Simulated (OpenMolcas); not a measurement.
**Multiconfigurational calculation for Pa⁴⁺**

- system: Pa⁴⁺, among 6 point charges of −2 e at 2.56 Å, trigonal antiprism (D3d), axial distortion 0.97, whose field is part of the energies.
- method: state-averaged SS-CASPT2, IPEA shift 0.25, imaginary shift 0.1 hartree, closed shells 6s 6p correlated, active space 1 electron in the shell 5f, basis ANO-RCC-VDZP, DKH2 scalar Hamiltonian, spin-orbit coupling by RASSI with atomic mean-field integrals (OpenMolcas)

**Input**
```
&GATEWAY
Coord
1

Pa 0.0 0.0 0.0
Basis=ANO-RCC-VDZP
Group=XYZ
NoMove
AngMom=0.0 0.0 0.0
AMFI
XField
3 Angstrom 0
0.000000 2.047019 1.537307 -2.000000
1.772771 -1.023510 1.537307 -2.000000
1.772771 1.023510 -1.537307 -2.000000
&SEWARD
&RASSCF
FileOrb=start.orb
Symmetry=2
Spin=2
nActEl=1 0 0
Inactive=21 22
Ras2=0 7
CIRoot=7 7 1
SDav=7
CIMx=300
Iter=120 100
PrWF=0.3
OrbListing=Nothing
MaxOrb=0
>>> COPY $Project.JobIph JOB001
&RASSI
NrOfJobIphs=1 7
1 2 3 4 5 6 7
IphNames
JOB001
EJob
SpinOrbit
DIPRint=1.0
SOCoupling=1000.0
Subsets=2
Property=9
'ANGMOM' 1 'ANGMOM' 2 'ANGMOM' 3 'MLTPL  1' 1 'MLTPL  1' 2 'MLTPL  1' 3
'AMFI' 1 'AMFI' 2 'AMFI' 3
SOProperty=3
'ANGMOM' 1 'ANGMOM' 2 'ANGMOM' 3
>>> COPY JOB001 $Project.JobIph
&CASPT2
Multistate=7 1 2 3 4 5 6 7
NoMult
Frozen=20 19
IPEA=0.25
Imaginary=0.1
MaxIter=60
WThr=0.0 0.3 0.05
PrWF=0.5
NoMix
```

The file start.orb holds starting orbitals from an earlier step. A driver script formed the levels outside the program, from RASSI's spin-orbit matrix and the CASPT2 energies (for multi-state variants, the effective Hamiltonian), averaged over the components of each term or state. The log and the time are those of the CASPT2 step.

Hardware: 1 CPU thread, shared host.

Run as:
```bash
OMP_NUM_THREADS=1 MOLCAS_MEM=2252 MOLCAS_PROJECT=a pymolcas a.inp > a.log  # once for each step of the input, in one work folder
```

**Log (extracts)**
```
--- CASPT2 ---
Orbital specifications:
      -----------------------

      Symmetry species                           1   2
                                                ag  au
      Frozen orbitals                           20  19
      Inactive orbitals                          1   3
      Active orbitals                            0   7
      Secondary orbitals                        21  13
      Deleted orbitals                           0   0
      Number of basis functions                 42  42
Type of calculation                        SS-CASPT2
      Fock operator                              state-specific
      IPEA shift                                 0.25
      Real shift                                 0.00
      Imaginary shift                            0.10
      The input orbitals will be transformed to quasi-canonical
Reference energy:      -27185.3596139554
      E2 (Non-variational):      -0.1532327662
      Shift correction:          -0.0001576240
      E2 (Variational):          -0.1533903902
      Total energy:          -27185.5130043456
      Residual norm:              0.0000000875
      Reference weight:           0.95487
      Contributions to the CASPT2 correlation energy
      Active & Virtual Only:         -0.0000000000
      One Inactive Excited:          -0.0331323699
      Two Inactive Excited:          -0.1201003963
Reference energy:      -27185.3553865336
      E2 (Non-variational):      -0.1524597910
      Shift correction:          -0.0001540780
      E2 (Variational):          -0.1526138690
      Total energy:          -27185.5080004026
      Residual norm:              0.0000000945
      Reference weight:           0.95538
      Contributions to the CASPT2 correlation energy
      Active & Virtual Only:          0.0000000000
      One Inactive Excited:          -0.0323562603
      Two Inactive Excited:          -0.1201035307
::    CASPT2 Root  1     Total energy: -27185.51300435
::    CASPT2 Root  2     Total energy: -27185.50800040
::    CASPT2 Root  3     Total energy: -27185.50588657
::    CASPT2 Root  4     Total energy: -27185.50600612
::    CASPT2 Root  5     Total energy: -27185.49981652
::    CASPT2 Root  6     Total energy: -27185.49916396
::    CASPT2 Root  7     Total energy: -27185.49953541
```

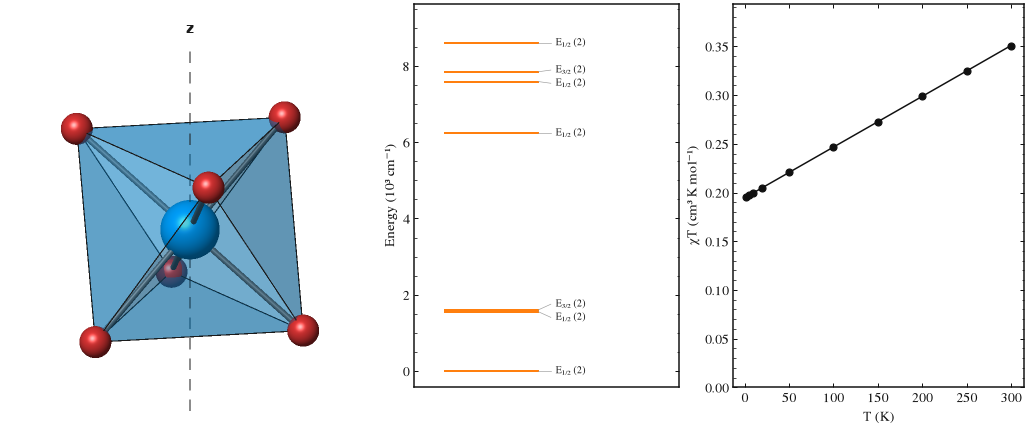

Pa⁴⁺ (5f) among 6 point charges of −2 e at 2.56 Å, arranged as: trigonal antiprism (D3d), axial distortion 0.97, with its levels and susceptibility. Labels give the representation in O, Td, D4 or D3 as the site allows (double group for half-integer spin) where it could be assigned and, in brackets, the degeneracy; spin-free states, where drawn, share the zero of the spin-orbit levels. Powder susceptibility by Van Vleck's formula. The ground level is E₁/₂, a Kramers doublet, 100 % from states of spin multiplicity 2, effective J = 2.51, with |mJ| = 5/2 the largest share (64 %). Its principal g values are 0.71, 0.71 and 2.28, easy-axis. The next level lies at 1,550 cm⁻¹ (E₁/₂). The lowest J multiplet spreads over 1,600 cm⁻¹. χT is 0.196 cm³ K mol⁻¹ at 2 K and 0.351 at 300 K, an effective moment of 1.68 μB.

**Results in brief**

| quantity | value |
| --- | --- |
| outcome | converged |
| energy of the lowest spin-free term | −27185.51300 hartree |
| energy of the lowest spin-orbit level | −27185.52625 hartree |
| CASPT2 correlation energy | −0.1534 hartree |
| largest spread among components of a term | 81.5 cm⁻¹ |
| lowest reference weight | 0.954 |
| wall time | 1.8 s |

**Notes**

The components of ²E, which symmetry makes degenerate, are split by 82 cm⁻¹ in CASPT2. This is an artefact; the levels of such states rest on averages and are uncertain by about as much. To bear in mind: point charges have no covalency.
